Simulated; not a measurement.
**Single-point calculation of TiAl₃**

TiAl₃ (Amm2, 8 atoms in the cell), computed with DFT PBEsol, scalar-relativistic, plane waves, PAW, PAW set soft_1, no spin polarisation.

The structure derives from a Materials Project entry. Figures and captions count atoms from 1; the log counts them from 0 in places.

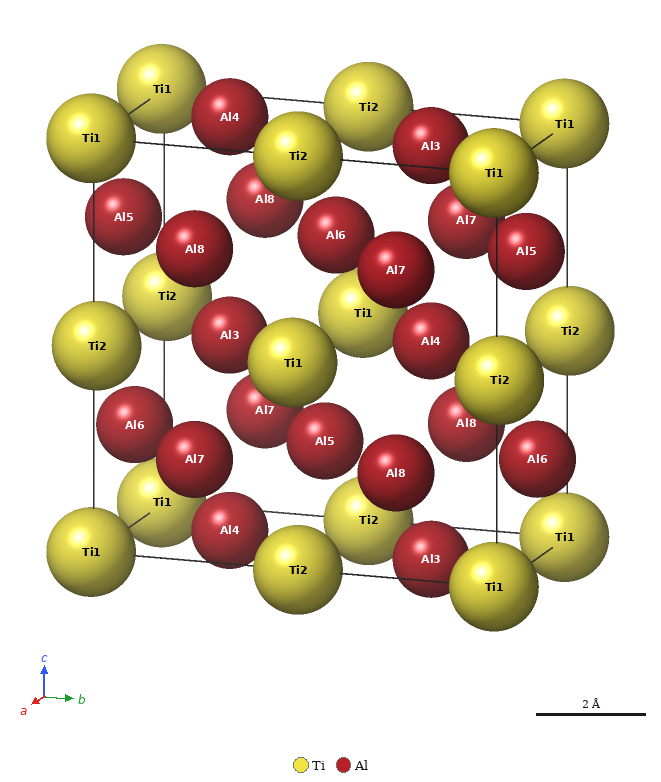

**Figure 1.** The structure as given in the input (spheres-only view of the cell 2 times as large as that of the calculation, set on its symmetry axes, seen slightly off an axis; atoms are numbered from 1 in the order of the input).

The input:
```yaml
crystal:
  lattice:
    - [-3.9479576782, 0.0, 0.0]
    - [0.0, 3.9479576782, 3.9479576782]
    - [0.0, 3.9479576782, -3.9479576782]
  atoms:
    - { symbol: Ti, position: [0.0, -0.00678832, -0.00678832] }
    - { symbol: Ti, position: [0.0, 0.50678832, 0.50678832] }
    - { symbol: Al, position: [0.5, 0.7360940759, 0.7639059241] }
    - { symbol: Al, position: [0.5, 0.2639059241, 0.2360940759] }
    - { symbol: Al, position: [0.5, 0.7360940759, 0.2360940759] }
    - { symbol: Al, position: [0.5, 0.2639059241, 0.7639059241] }
    - { symbol: Al, position: [1.0, 0.4954009883, 0.0045990117] }
    - { symbol: Al, position: [1.0, 0.0045990117, 0.4954009883] }
basis:
  ecutwfc: 520.0
kpoints:
  mp_grid: { grid: [10, 8, 8] }
hamiltonian:
  xc: pbesol
  pseudopotentials: { kind: paw, paw: { folder: soft_1 } }
scf:
  occupations: { method: gaussian, width: 0.15 }
output:
  forces: true
  stress: true
  eigenvalues: true
  write_density: true
  write_potential: true
  elf: true
  volumetric_format: npy
```

Command:
```bash
dft run input.yaml --threads 4 --pin off --max-ram 8192MiB --backend cpu --events-out ev --progress --plain --runs-dir out
```

Log:
```
Warning: [file] the record states the generating functional pbe (its physics header spells it `PBE`), which answers neither for hamiltonian.xc's functional nor for the pbesol family's — results may be inconsistent (PPs are generated against a specific XC)
Warning: [file] the record states the generating functional pbe (its physics header spells it `PBE`), which answers neither for hamiltonian.xc's functional nor for the pbesol family's — results may be inconsistent (PPs are generated against a specific XC)
Engine: dft, aarch64-unknown-linux-gnu
Pseudopotentials: kind: paw
Pseudopotential: Ti, paw, valence charge 12, recommended cutoff 420 eV (normal), [file]
Pseudopotential: Al, paw, valence charge 3, recommended cutoff 420 eV (normal), [file]
Functional definition: PBEsol
  exchange = pbesol_x
  correlation = pbesol_c
Crystal: 8 atoms, lattice volume = 123.069 Å³
Basis set: ecut = 520 eV, 3299 PW (Γ), exchange–correlation on 60×90×90 points (8 copies of the dense FFT grid, shifted against one another)
Bands: 29, of which v1, the nominal top of the filled ones, is band 21 counted from 1 (20 counted from 0)
Symmetry: 4 space group operations
Space group: Amm2 (ITA 38), of the structure as read, at distance tolerance 5.0e-5 Å
k-points: 126 of 640 (time reversal used)
Non-local potential: Ti, projectors of the file, l = 0: 3, l = 1: 2, l = 2: 3, l = 3: 1
Non-local potential: Al, projectors of the file, l = 0: 2, l = 1: 2, l = 2: 1
PAW form: soft (Blöchl's): semilocal exchange-correlation on the pseudo side does not see the compensation charge
PAW frozen core: Ti, regenerated for the run's functional, and the local potential with it (the file was generated under x = pbe(κ = 0.804, μ = 0.2195149727645171), c = pbe(β = 0.06672455060314922))
PAW frozen core: Al, regenerated for the run's functional, and the local potential with it (the file was generated under x = pbe(κ = 0.804, μ = 0.2195149727645171), c = pbe(β = 0.06672455060314922))
PAW one-centre angular grid: Ti, 590 points (default); XC on 64 Gauss nodes
PAW one-centre angular grid: Al, 110 points (default); XC on 64 Gauss nodes
Initial density: superposition of atomic densities (chi_scale 0.1, normalization cell, long waves kept (reshape's long-wave potential 0.00 eV rms))
Initial wavefunctions: pseudopotential atomic-orbital guess
Functional: x = pbesol(κ = 0.804, μ = 0.12345679012345678), c = pbesol(β = 0.046)
SCF iter   1: F=—  HF=-8098.683902 eV  |F-HF|=—  |Δ(HF+E_count)|=         —  Δρ=3.18e-2  dr2=1.68e0  ethr=3.10e-3  ⟨swp⟩=6.3  Hψ=16256  notcnv=0
preconditioner: auto → Kerker (q_TF=auto, 2.281 Å⁻¹)  [metal: Δε(μ)=0.012 eV  Ē_g=5.403 eV  σ=0.150 eV  W_gap=0.04  n_scr=30 (ndim 8)  ℏωp=17.1 eV  f_vac=0.000  D(μ)=4.32/eV (n_scr^D=38)]
SCF iter   2: F=—  HF=-8098.241710 eV  |F-HF|=—  |Δ(HF+E_count)|=   4.42e-1  Δρ=1.99e-2  dr2=7.30e-1  ethr=3.10e-3  ⟨swp⟩=2.0  Hψ=5350  notcnv=0  defer=174
SCF iter   3: F=—  HF=-8097.908893 eV  |F-HF|=—  |Δ(HF+E_count)|=   3.33e-1  Δρ=2.17e-3  dr2=5.77e-3  ethr=1.74e-3  ⟨swp⟩=2.1  Hψ=5614  notcnv=0  defer=179
SCF iter   4: F=—  HF=-8097.906301 eV  |F-HF|=—  |Δ(HF+E_count)|=   2.59e-3  Δρ=5.58e-4  dr2=3.36e-4  ethr=1.37e-5  ⟨swp⟩=2.4  Hψ=5511  notcnv=0  defer=179
SCF iter   5: F=—  HF=-8097.906205 eV  |F-HF|=—  |Δ(HF+E_count)|=   9.62e-5  Δρ=7.26e-5  dr2=9.86e-6  ethr=8.01e-7  ⟨swp⟩=2.3  Hψ=5119  notcnv=0  defer=179
SCF iter   6: F=—  HF=-8097.906156 eV  |F-HF|=—  |Δ(HF+E_count)|=   4.85e-5  Δρ=1.46e-5  dr2=2.70e-7  ethr=2.35e-8  ⟨swp⟩=2.1  Hψ=4585  notcnv=0  defer=180
SCF iter   7: F=-8097.906156 eV  HF=-8097.906156 eV  |F-HF|=9.22e-9  |Δ(HF+E_count)|=   3.94e-8  Δρ=3.53e-6  dr2=1.21e-8  ethr=2.38e-10  ⟨swp⟩=13.3  Hψ=22250  notcnv=0
SCF 1 converged in 7 iterations: F = -8097.906156 eV  dr2 = 1.21e-8
  greatest PAW one-centre occupation: 0.998 electrons in one spin orbital (limit 2), on the Ti atom at site 1 (counted from 0), in its partial waves of l = 0
```

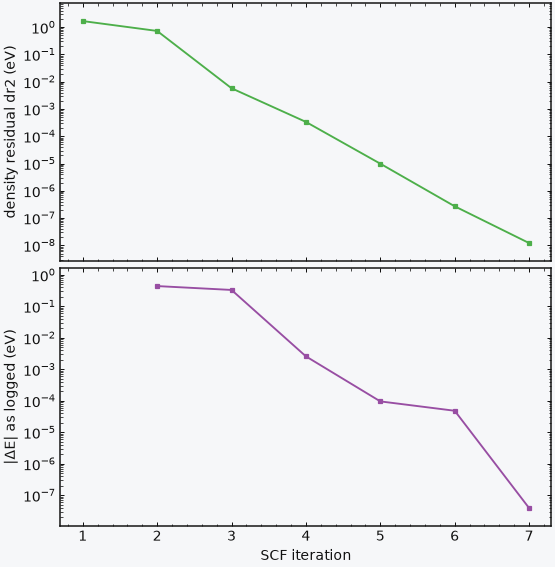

**Figure 2.** Convergence of the self-consistent field: density residual dr2 and size of the energy change against the SCF iteration. The residual falls at every step.

```
SCF converged after 7 iterations
Free energy (F): -8097.906156 eV
Harris-Foulkes:  -8097.906156 eV  (|F-HF|=9.22e-9)
Internal energy: -8097.854685 eV  (E = F + TS)
E sigma→0 (E₀):  -8097.880421 eV
Entropy (-TS):   -0.051471 eV (-6.434 meV/atom)
Fermi energy:    10.402396 eV
--- Per-component energies (eV) ---
  E_band       = -292.383184
  E_kinetic    = 706.854558
  E_local      = -2485.330813  (includes V_loc(G=0)·N_el)
  E_nonlocal   = 188.661374
  E_hartree    = 1069.283220
  E_xc         = -459.046156
  E_vxc        = -471.357001  (∫ρ·V_xc dr)
  E_paw        = -4777.102105  (= ΣΔE_a)
  E_vpaw       = -369.782372  (= ΣTr[D̂ρ^β])
  E_aug_tail   = -0.000048  (compensation charges beyond the density's cutoff)
  E_ewald      = -2341.568318
  E_core_change = 0.393603  (= ΣΔE_core)
  E_smearing   = -0.051471  (= −TS)
  E_closure    = 0.000000  (closes the sum)
  Σ components = -8097.906156   (vs F -8097.906156, Δ=0.00e0)
--- Forces (eV/Å), atoms counted from 1 ---
  atom   1  Ti     0.00000000     0.28470219     0.02169443
  atom   2  Ti     0.00000000    -0.28470219     0.02169443
  atom   3  Al     0.00000000     0.00000000     0.96679929
  atom   4  Al     0.00000000     0.00000000    -1.02637831
  atom   5  Al     0.00000000     0.99540344    -0.01018728
  atom   6  Al     0.00000000    -0.99540344    -0.01018728
  atom   7  Al     0.00000000     0.00000000     0.12585536
  atom   8  Al     0.00000000     0.00000000    -0.08930476
  max |Σ_I F_I| component: 1.41e-5 eV/Å
--- Stress (GPa, compression-positive) ---
        0.398280       0.000000       0.000000
        0.000000       1.326437       0.000000
        0.000000       0.000000       1.073781
  P = ⅓ Tr σ = 0.9328 GPa (9.328 kbar)
--- Band table (eV; the first three rows and the last of 126) ---
  k-point 0: bands = ["-46.2628", "-46.2611", "-22.6968", "-22.6949", "-22.6835", "-22.6805", "-22.6770", "-22.6739", "-0.4757", "3.1318", "4.2661", "4.2668", "5.3708", "7.3089", "7.3222", "8.1791", "8.2779", "8.2906", "9.1432", "9.1479", "10.5784", "10.5838", "10.5846", "10.5974", "11.3077", "11.5476", "11.5730", "11.5952", "13.9639"]
  k-point 1: bands = ["-46.2627", "-46.2611", "-22.6963", "-22.6943", "-22.6834", "-22.6807", "-22.6777", "-22.6746", "-0.4020", "2.7975", "4.2722", "4.3215", "5.8389", "6.9096", "7.1303", "8.1622", "8.1995", "8.7372", "9.0679", "9.1870", "10.5233", "10.5325", "10.6814", "10.7875", "11.2012", "11.5285", "11.7710", "11.7818", "13.8462"]
  k-point 2: bands = ["-46.2625", "-46.2613", "-22.6947", "-22.6927", "-22.6831", "-22.6810", "-22.6796", "-22.6763", "-0.1848", "2.1213", "4.4560", "4.4834", "6.2916", "6.5409", "6.7926", "8.1275", "8.2109", "8.8994", "9.3064", "9.4579", "10.3363", "10.3423", "10.7434", "10.9612", "11.3100", "11.3749", "12.2253", "12.4725", "13.6514"]
  k-point 125: bands = ["-46.2611", "-46.2611", "-22.7020", "-22.7019", "-22.6991", "-22.6911", "-22.6776", "-22.6690", "2.5546", "3.6473", "3.9834", "4.2806", "4.2820", "4.5616", "5.3642", "5.3732", "8.9130", "9.1569", "9.1683", "9.4115", "10.6552", "11.3032", "11.3038", "11.3436", "11.5382", "11.5663", "11.5708", "11.5989", "13.9979"]
```

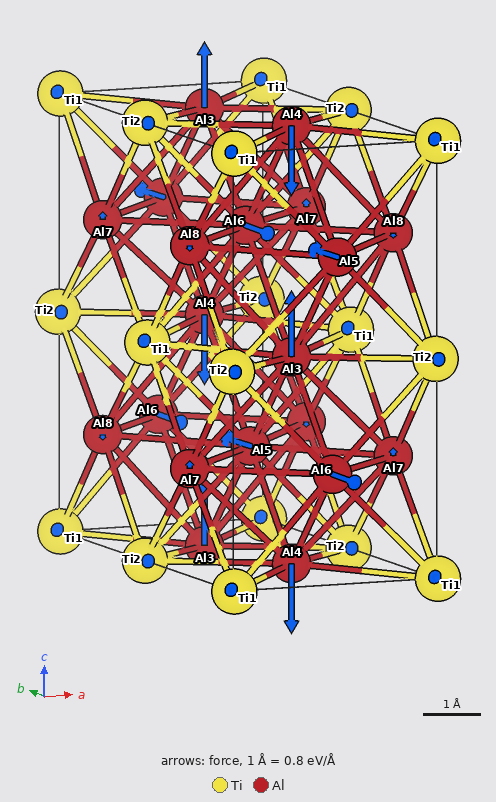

**Figure 3.** Forces on the atoms as blue arrows (ball-and-stick view of the cell 2 times as large as that of the calculation, set on its symmetry axes, seen slightly off an axis; atoms are numbered from 1 in the order of the input). The largest act on Al4 (1.03 eV/Å); Al5, Al6 (1.00 eV/Å); Al3 (0.97 eV/Å). The geometry is not a stationary point of this energy.

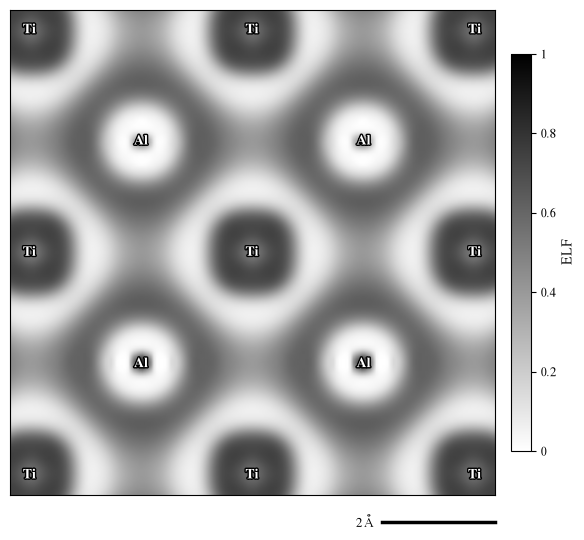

**Figure 4.** Electron localisation function on the (010) plane of the conventional cell. Atoms in the plane: Ti and Al. Ti–Al (2.80 Å): the ELF is about 0.35 at the midpoint, which marks metallic bonding. The strong features right at Ti lie inside the PAW spheres (semicore, d or f shells) and say nothing about bonding. In a PAW calculation such maps are meaningful between the atoms, not at the nuclei.

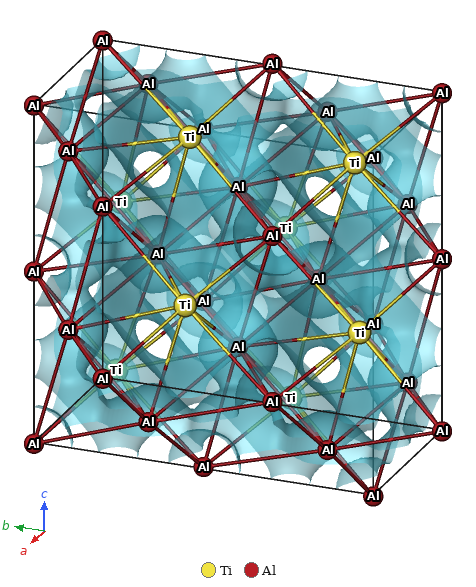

**Figure 5.** Isosurface of the ELF at 0.5 (cyan), seen at an oblique angle. Only the valence region is drawn (cores and ρ < 0.01 e/Å³ removed). Sticks mark near contacts. The outline is the cell set on symmetry axes. Ti–Al (2.76 Å): the ELF is about 0.35 at the midpoint, which marks nearly free electrons, as in a simple metal.

Key numbers:

```json
{"quantity": "outcome", "value": "converged"}
{"quantity": "space group (tolerance 0.01 Å)", "value": "Amm2 (38)"}
{"quantity": "electrons treated", "value": "42"}
{"quantity": "free energy", "value": "−8097.9062 eV"}
{"quantity": "Fermi energy", "value": "10.402 eV"}
{"quantity": "gap on the k-point mesh", "value": "none (metallic)"}
{"quantity": "pressure", "value": "0.93 GPa"}
{"quantity": "largest force (length of the vector)", "value": "1.026 eV/Å"}
{"quantity": "hardware", "value": "4 threads of Arm Neoverse V1, 24 GiB of memory available, shared host"}
{"quantity": "wall time", "value": "21 s (CPU time 83 s)"}
{"quantity": "peak memory", "value": "0.77 GiB"}
```

Remarks:

The program warns: the PAW datasets were made with another functional.
